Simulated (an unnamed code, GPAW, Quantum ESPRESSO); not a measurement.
# Angle-resolved view of monolayer T-VS2, part 2 of 6

Wanted: the bands by layer, the work function or ionisation potential, and valence spectra of monolayer T-VS2.

unnamed code, Quantum ESPRESSO 7.5 and GPAW 26.7.0; DFT, PBEsol, plane-wave PAW, default files, scalar-relativistic (the session's first sound run).

So far, work function, upper face (eV): step 3 (relaxing the atoms) 5.62.

## Step 4: Bands by layer

The main run: bands along the zone's path, the projected DOS and the planar potential.

The input, input.yaml:

```yaml
crystal:
  lattice:
    - [3.264513223, 0.0, 0.0]
    - [1.632254186, 2.827174616, 0.0]
    - [0.0, 0.0, 17.8494779295]
  atoms:
    - { symbol: S, position: [0.7773747897, 0.5594444261, 0.5791052968] }
    - { symbol: V, position: [0.444038951, 0.2261294493, 0.5], spin: 2.0 }
    - { symbol: S, position: [0.1107031123, 0.8928144725, 0.4208947032] }
magnetization:
  spin_polarized: true
kpoints:
  mp_grid: { grid: [12, 12, 1] }
scf:
  occupations: { method: fermi_dirac, width: 0.05 }
  n_extra_bands: 8
hamiltonian:
  xc: pbesol
  pseudopotentials: { kind: paw }
output:
  forces: true
  write_potential: true
  volumetric_format: []
  efg: { contact_densities: true }
  dos:
    projected: true
    de: 0.05
    e_range: [-30, 12]
    method: { smearing: { sigma: 0.15, scheme: gaussian } }
  eigenstates:
    kpoints:
      - [-0.33333333, 0.33333333, 0.0]
      - [-0.36666667, 0.31666667, 0.0]
      - [-0.4, 0.3, 0.0]
      - [-0.43333333, 0.28333333, 0.0]
      - [-0.46666667, 0.26666667, 0.0]
      - [0.5, 0.25, 0.0]
      # [... 40 more points ...]
      - [-0.36666667, 0.26666667, 0.0]
      - [-0.35, 0.3, 0.0]
    e_range: [-8.0, 4.0]
    unfold:
      supercell_matrix: [[1, 0, 0], [0, 1, 0], [0, 0, 1]]
      layers:
        axis: 3
        edges: [0.196798, 0.440671, 0.466386, 0.533614, 0.559329, 0.803201]
```

Run with:

```sh
$ dft run input.yaml --threads 4 --pin off --max-ram 12288MiB --backend cpu --events-out ev --progress --plain --runs-dir out
```

Numbers of over 12 decimals in the logs are rounded to 6 here.

The program printed:

```text
Warning: the atoms were moved onto the symmetric positions of the space group found under crystal.symmetry.tolerance 1.0e-5 (fractional; no operation is sought that the atoms, as they stand in a round, miss by more than twice it, and no atom is moved by as much as it), and the run uses the moved positions. Before a round's move an operation carried an atom to 4.36e-5 Å from where it should land, the largest such dist [...]
[...]
Crystal: 3 atoms, lattice volume = 164.739 Å³
Basis set: ecut = 420 eV, 3299 PW (Γ), exchange–correlation on 48×48×240 points (8 copies of the dense FFT grid, shifted against one another)
Bands: 21, of which v1, the nominal top of the filled ones, is band 13 counted from 1 (12 counted from 0)
Symmetry: 4 space group operations
[...]
k-points: 43 of 144
[...]
Starting moments: Σ|m| = 2 μB on 1 of 3 sites
[...]
SCF iter   1: F=—  HF=-4659.316510 eV  |F-HF|=—  |Δ(HF+E_count)|=         —  Δρ=4.89e-2 (↑4.89e-2 ↓1.95e-2)  dr2=3.17e0  dr2_m=1.43e0  M=0.522 μB ∫|m|=0.639 μB  β_m=0.30  ethr=3.10e-3  ⟨swp⟩=9.8  Hψ=12519  notcnv=0  defer=16
[...]
SCF iter  11: F=-4657.747822 eV  HF=-4657.747822 eV  |F-HF|=2.32e-10  |Δ(HF+E_count)|=   1.19e-9  Δρ=2.36e-7 (↑1.78e-7 ↓2.36e-7)  dr2=4.65e-10  dr2_m=1.30e-11  M=0.560 μB ∫|m|=0.714 μB  ethr=1.04e-11  ⟨swp⟩=15.2  Hψ=13388  notcnv=0
SCF 1 converged in 11 iterations: F = -4657.747822 eV  dr2 = 4.65e-10
[...]
SCF converged after 11 iterations
Magnetization: 0.5600 μB (12.7800 up, 12.2200 down)
Absolute magnetization: 0.7139 μB (∫|ρ↑−ρ↓|, with the PAW one-centre terms)
[...]
Per-site moments (μB) at R_I (Å): [(-0.023473, 0.971433), (0.504291, 0.971433), (-0.023473, 0.971433)]
Free energy (F): -4657.747822 eV
[...]
Internal energy: -4657.730344 eV  (E = F + TS)
E sigma→0 (E₀):  -4657.739083 eV
Entropy (-TS):   -0.017477 eV (-5.826 meV/atom)
Fermi energy:    -1.015696 eV
[...]
--- Forces (eV/Å), atoms counted from 1 ---
  atom   1  S     -0.00000000     0.00036780     0.04740767
  atom   2  V      0.00000000     0.00000000    -0.00000000
  atom   3  S      0.00000000    -0.00036780    -0.04740767
  max |Σ_I F_I| component: 6.94e-18 eV/Å
--- PAW observables at the nuclei: V_zz in 10²¹ V/m², potentials from the cell's mean, atoms counted from 1 ---
  atom   1  S  V_zz =    -5.281149   η = 0.0002   by run symmetry: allowed
            electrostatic potential = -1624.011170 V   contact ρ = 19704.066968 e/Å³   contact ρ_s (e/Å³): all electrons +0.063584, valence +0.049993
  atom   2  V  V_zz =    -4.981572   η = 0.0003   by run symmetry: allowed
[...]
atom   3  S  V_zz =    -5.281149   η = 0.0002   by run symmetry: allowed
[...]
--- Band table (eV; the first three rows and the last of 86) ---
  k-point 0 ↑: bands = [... 9 lower, -2.8031, -1.5244, -1.5243, -0.8873, -0.8030, -0.8029, 2.2665, 2.2667, ... 4 higher]
  k-point 1 ↑: bands = [... 9 lower, -2.5741, -2.0197, -1.8219, -1.1551, -0.5525, -0.4671, 1.9050, 2.1818, ... 4 higher]
  k-point 2 ↑: bands = [... 9 lower, -3.1631, -2.2732, -2.2527, -1.3199, -0.2744, -0.2338, 1.3609, 2.0325, ... 4 higher]
  k-point 42 ↓: bands = [... 9 lower, -4.1228, -4.1129, -3.1826, -0.3231, 0.0754, 0.2909, 1.3504, 2.4484, ... 4 higher]
```

Elapsed: 8.2 s, on 4 threads of AMD EPYC 9R14 (Zen 4), shared host; peak memory 0.73 GiB; 30 s of CPU time.

This step gave:

* free energy: -4657.7478 eV
* energy at zero smearing: -4657.7391 eV
* symmetry operations: 4
* zero of energy: Fermi level
* share of occupied states in no projected shell: 0.0115 of the occupied states in the window
* DOS at the Fermi level: 2.002 states/eV/cell

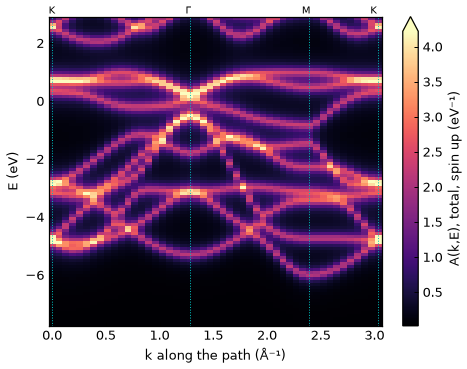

A(k,E), total, spin up over k along the path and E. Zero: Fermi level.

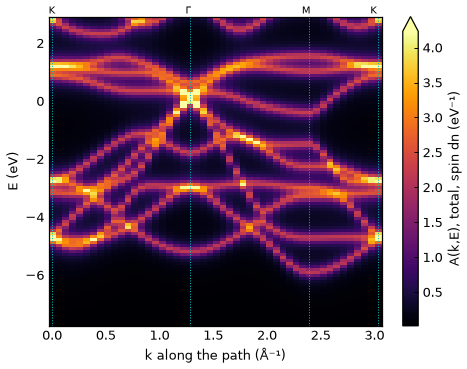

A(k,E), total, spin dn over k along the path and E. Zero: Fermi level.

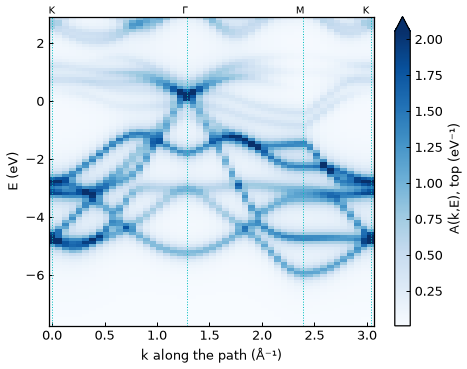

A(k,E), top over k along the path and E. Zero: Fermi level.

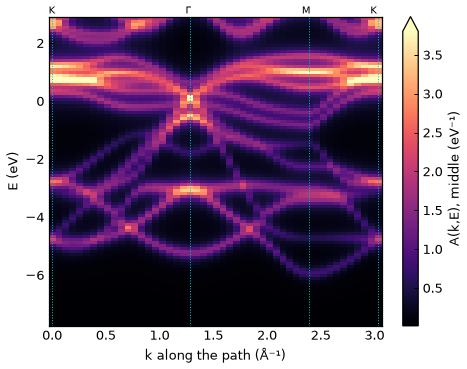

A(k,E), middle over k along the path and E. Zero: Fermi level.

Peaks of A(k,E) at the labelled points: for each region the eleven nearest the zero at most, each over 6 % of that point's highest, and the highest may be left out; weight and spread sum the levels within three half widths or 0.3 eV, so near peaks share levels. Peaks of the spectral function, the first 40 of 65 rows:

```csv
point,weight on,E (eV),A (1/eV),weight near the peak,rms spread of levels (eV)
K,total,-4.74,10.5,6,0.08
K,total,-3.16,5.555,6,0.186
K,total,-2.8,8.369,6,0.186
K,total,0.32,2.975,3,0.192
K,total,0.74,5.992,4,0.21
K,total,1.2,5.105,3,0.162
K,total,2.6,5.639,4,0.119
K,total,2.8,5.623,4,0.119
K,top,-4.74,2.948,1.7,0.082
K,top,-3.16,1.966,1.797,0.195
K,top,-2.8,2.217,1.797,0.195
K,top,0.72,0.444,0.228,0.152
K,top,1.22,0.401,0.19,0.124
K,top,2.6,0.78,0.552,0.119
K,top,2.8,0.767,0.552,0.119
K,middle,-4.76,2.147,1.168,0.071
K,middle,-2.8,2.736,1.491,0.107
K,middle,0.32,2.219,2.234,0.193
K,middle,0.74,4.427,2.989,0.211
K,middle,1.2,3.787,2.249,0.162
K,middle,2.6,3.387,2.405,0.119
K,middle,2.8,3.401,2.405,0.119
Γ,total,-5.24,3.829,2,0.054
Γ,total,-3.06,6.803,4,0.078
Γ,total,-1.78,4.525,2,0.003
Γ,total,-0.5,5.159,2,0
Γ,total,0.16,13.19,7,0.066
Γ,top,-5.24,0.948,0.498,0.054
Γ,top,-3.04,0.996,0.577,0.078
Γ,top,-1.78,1.34,0.611,0.003
Γ,top,0.18,3.514,1.713,0.038
Γ,middle,-5.24,1.479,0.77,0.054
Γ,middle,-3.08,3.423,2.025,0.078
Γ,middle,-1.78,0.739,0.281,0.003
Γ,middle,-0.5,3.573,1.526,0
Γ,middle,0.06,4.588,2.203,0.049
Γ,middle,0.62,1.441,0.69,0.202
M,total,-5.94,3.982,2,0.046
M,total,-4.72,4.408,2,0.011
M,total,-3.2,5.267,4,0.155
```

The DOS has structure finer than the step of the table below, so its rows give means over 2 eV, whole bins alone (the curve runs from -16.1 to 6.12 eV). Peaks (eV: height): total -12.3: 5.14, -4.7: 4.80, -3.2: 5.26, 1.0: 4.87; S 3p -4.7: 3.75, -3.2: 3.25, -2.2: 2.21, -1.5: 2.15; V 3d -3.1: 2.03, 1.0: 3.76, 3.1: 1.91; S 3s -12.3: 4.55.

* holds the states left over by the projection beside any projected weight of its own. DOS against E, zero at the Fermi level; means over each step; values in states/eV/cell:

```csv
E (eV),total,S 3p,V 3d,S 3s,V 4p*,V 4s
-14,0.404,0.0154,0.00212,0.268,0.00187,0.117
-12,1.60,0.0329,0.107,1.40,0.00861,0.0446
-10,0,0,0,0,0,0
-8,0,0,0,0,0,0
-6,0.540,0.379,0.102,0.0138,0.00764,0.0375
-4,2.97,2.03,0.763,0.0714,0.0568,0.0422
-2,2.38,1.77,0.505,0.0498,0.0433,0.0108
0,2.19,0.536,1.60,0.0123,0.0337,0.0120
2,2.00,0.578,1.32,0.0339,0.0589,0.0103
4,0.922,0.371,0.481,0.0334,0.0322,0.00560
```

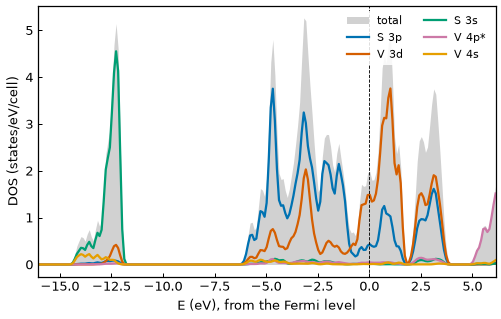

DOS against E.

This run's widths, added to any smearing of the DOS itself: Gaussian 0.3 eV, Lorentzian 0.05 eV plus 0.08 an eV of depth. The intensity by binding energy, zero at the Fermi level; values in % of the maximum within 13 eV:

```csv
binding energy (eV),21.2 eV,40.8 eV,150 eV,1486.7 eV,8047.8 eV
0,31.0,45.7,34.4,11.5,2.45
2,58.9,43.7,55.5,40.7,11.9
4,47.6,40.9,46.4,31.9,10.4
6,11.1,8.86,10.8,8.68,3.63
8,1.00,1.28,1.54,2.51,2.06
10,0.409,1.84,2.26,6.16,5.99
12,-,20.3,24.9,77.1,76.9
14,-,5.69,7.54,25.4,26.0
16,-,0.938,1.20,3.71,3.73
```

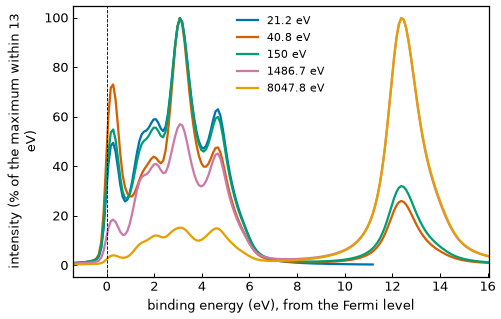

Intensity, plotted against binding energy.

Maxima picked by a test of local sharpness, so broad peaks and shoulders can be missing; peaks within 0.45 eV of a curve's cut are left out. Valence peaks, by row:

```csv
photon energy (eV),binding energy (eV),height (% of the maximum within 13 eV),main shell,its share (%)
21.2,4.65,63.16,S 3p,71.5
21.2,3.1,100,S 3p,52.82
21.2,2.05,59.12,S 3p,72.68
21.2,0.25,49.77,V 3d,83.22
40.8,12.4,25.93,S 3s,71.12
40.8,4.65,47.77,V 3d,63.61
40.8,3.1,100,V 3d,80.04
40.8,2,43.81,V 3d,63.12
40.8,0.25,73.71,V 3d,95.49
150,12.4,32.01,S 3s,82.04
150,4.65,60.11,S 3p,62.79
150,3.1,100,V 3d,54.36
150,2,55.73,S 3p,64.13
150,0.25,55.26,V 3d,86.51
1487,12.4,100,S 3s,97.13
1487,4.65,45.27,S 3p,75.27
1487,3.1,57.14,S 3p,69.77
1487,2.05,41.03,S 3p,79.03
1487,0.25,18.45,V 3d,55.44
8048,12.4,100,S 3s,98.14
8048,4.6,14.93,S 3p,49.48
8048,3.1,15.18,S 3p,57.48
8048,2.1,12.02,S 3p,58.86
```

From the Fermi level. Table of planar mean, electrostatic potential by z:

```csv
z (Å),"planar mean, electrostatic potential (eV)"
0,5.62
1,5.62
2,5.62
3,5.61
4,5.61
5,5.60
6,5.21
7,-3.08
8,-7.01
9,-9.15
10,-7.44
11,-0.474
12,5.36
13,5.60
14,5.61
15,5.61
16,5.62
17,5.62
```

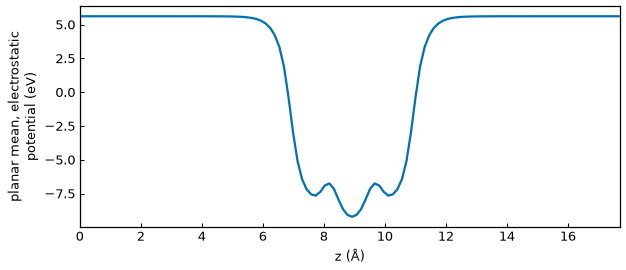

Planar mean, electrostatic potential against z.

The intensity has structure finer than the step of the table below, so its rows give means over 2 eV, whole bins alone (the curve runs from -16.1 to 1.43 eV). Peaks (eV: height): S K-beta -3.1: 99.9; S K-beta, E along x -3.1: 97.9; S K-beta, E along y -3.1: 97.9; S K-beta, E along z -2.2: 109; S L2,3 -12.5: 99.8.

Shapes are the site's partial DOS without matrix elements, which overweights lines from ligand s bands. Intensity against emission energy less the core level's binding energy, zero at the Fermi level; means over each step; values in % of the unpolarised maximum:

```csv
emission energy less the core level's binding energy (eV),S K-beta,"S K-beta, E along x","S K-beta, E along y","S K-beta, E along z","S L2,3",V L-alpha
-14,1.46,1.38,1.38,1.61,33.3,2.55
-12,2.08,2.00,2.00,2.24,69.6,6.99
-10,1.96,2.00,2.00,1.87,8.57,1.66
-8,4.59,4.96,4.96,3.85,2.30,1.95
-6,31.2,35.3,35.3,23.0,2.41,15.3
-4,86.5,85.7,85.7,88.2,5.39,65.4
-2,84.3,76.4,76.4,99.9,4.06,57.4
0,20.6,17.3,17.3,26.4,1.01,42.9
```

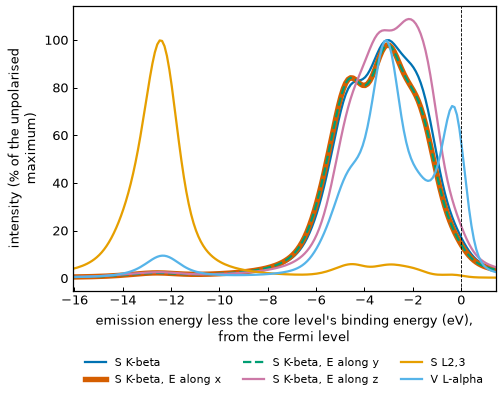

Intensity against emission energy less the core level's binding energy.

Sums over each group's atoms; left-over states aren't shared out by site. Site centres, by row:

```csv
group,element,shell,occupied states,centre of occupied part (eV),centre up to the window's top (eV)
layer 1,S,3s,1.81,-11.86,-11.24
layer 1,S,3p,4.385,-3.309,-2.053
layer 2,V,4s,0.51,-10.08,-7.939
layer 2,V,3d,3.823,-3.173,-0.269
layer 3,S,3s,1.81,-11.86,-11.24
layer 3,S,3p,4.385,-3.309,-2.053
```

Recipe: projected DOS times atomic cross section and asymmetry factor (linear light, 54.7° from the polarisation), occupied states only, Fermi edge at 300 K, a Lorentzian width of 0.05 eV growing by 0.08 eV per eV of binding energy, and a resolution of 0.3 eV. Each atom is damped by exp[−depth/(λ cos θ)], θ = 75° from the normal, λ from the universal curve. Curves are cut 10 eV under the photon energy, above any shell that the free atom's threshold puts out of reach, or at the lower edge of the window: 11.2 eV at 21.2 eV, 16.1 eV at 40.8 eV, 16.1 eV at 150 eV, 16.1 eV at 1486.7 eV and 16.1 eV at 8047.8 eV. A star in tables and legends marks shells that hold the states left over by the projection (1.1 % of the filled ones), a stand-in for orbitals that the files don't project on. Matrix elements of the solid and inelastic losses aren't modelled, nor non-dipole terms, which matter above 3 keV.

How the area divides among the shells (%):

```csv
shell,21.2 eV,40.8 eV,150 eV,1486.7 eV,8047.8 eV
S 3s,0.0,12.7,16.3,55.0,83.4
S 3p,59.8,20.1,42.3,34.9,11.5
V 4s,0.1,0.3,0.3,1.9,4.3
V 3d,40.0,66.9,41.0,8.0,0.7
```

Cross sections used, in Mb an electron:

```csv
shell,21.2 eV,40.8 eV,150 eV,1486.7 eV,8047.8 eV
S 3s,-,0.21,0.067,9.8e-4,1.5e-5
S 3p,1.1,0.14,0.071,2.5e-4,8.4e-7
V 4s,0.075,0.061,0.013,2.5e-4,5.5e-6
V 3d,2.0,1.9,0.22,1.4e-4,1.3e-7
```

Regions along c: top from 10.0 to 14.3 Å, middle from 8.3 to 9.5 Å.

States with weight above 0.08 nearest the zero at K of the zone, within the window kept, -6.0 to 2.9 eV (levels that the program groups as degenerate share a row):

```csv
E (eV),"weight, total","weight, top","weight, middle",spin
-2.74,1.00,0.26,0.34,down
-2.74,1.00,0.26,0.34,down
0.30,1.00,0.03,0.76,up
0.71,1.00,0.09,0.74,up
0.71,1.00,0.09,0.74,up
0.87,1.00,0.03,0.76,down
1.22,2.00,0.16,1.49,down
2.58,1.00,0.14,0.60,up
2.58,1.00,0.14,0.60,up
2.82,1.00,0.14,0.61,down
```

States with weight above 0.08 nearest the zero at Γ of the zone, within the window kept, -6.0 to 2.9 eV (levels that the program groups as degenerate share a row):

```csv
E (eV),"weight, total","weight, top","weight, middle",spin
-0.51,1.00,0.04,0.76,up
-0.51,1.00,0.04,0.76,up
0.05,1.00,0.04,0.76,down
0.05,1.00,0.04,0.76,down
0.13,1.00,0.14,0.48,up
0.18,1.00,0.37,0.05,down
0.18,1.00,0.37,0.05,down
0.21,1.00,0.37,0.05,up
0.21,1.00,0.37,0.05,up
0.64,1.00,0.14,0.49,down
```

States with weight above 0.08 nearest the zero at M of the zone, within the window kept, -6.0 to 2.9 eV (levels that the program groups as degenerate share a row):

```csv
E (eV),"weight, total","weight, top","weight, middle",spin
-2.28,1.00,0.31,0.21,up
-2.25,1.00,0.31,0.21,down
-1.48,1.00,0.34,0.11,down
-1.47,1.00,0.33,0.11,up
-0.82,1.00,0.14,0.53,up
-0.38,1.00,0.14,0.53,down
0.46,1.00,0.01,0.93,up
0.98,1.00,0.03,0.82,up
1.03,1.00,0.01,0.93,down
1.55,1.00,0.03,0.83,down
```

The largest force component on a free atom is 0.047 eV/Å, a little over the usual target of 0.03 eV/Å. At the Fermi level the DOS is 2.00 states/eV a cell, and on the broadened curves V 3d holds 75 % of the total there.

(Part 2 of 6 ends here.)

[Logs are printed without paths, hosts, clocks, repeated set-up lines and the standing remarks that a program may print on its own settings, such as how far it seeks lower states.]

[Hosts, paths, dates, database ids (printed as entryN), source tags and the programs' standing remarks are cut or masked in the printed files.]

[Maps of the electrostatic potential energy from the unnamed code leave out the sawtooth potential of an applied field or a dipole correction, so their vacuum need not be flat; work functions include it.]
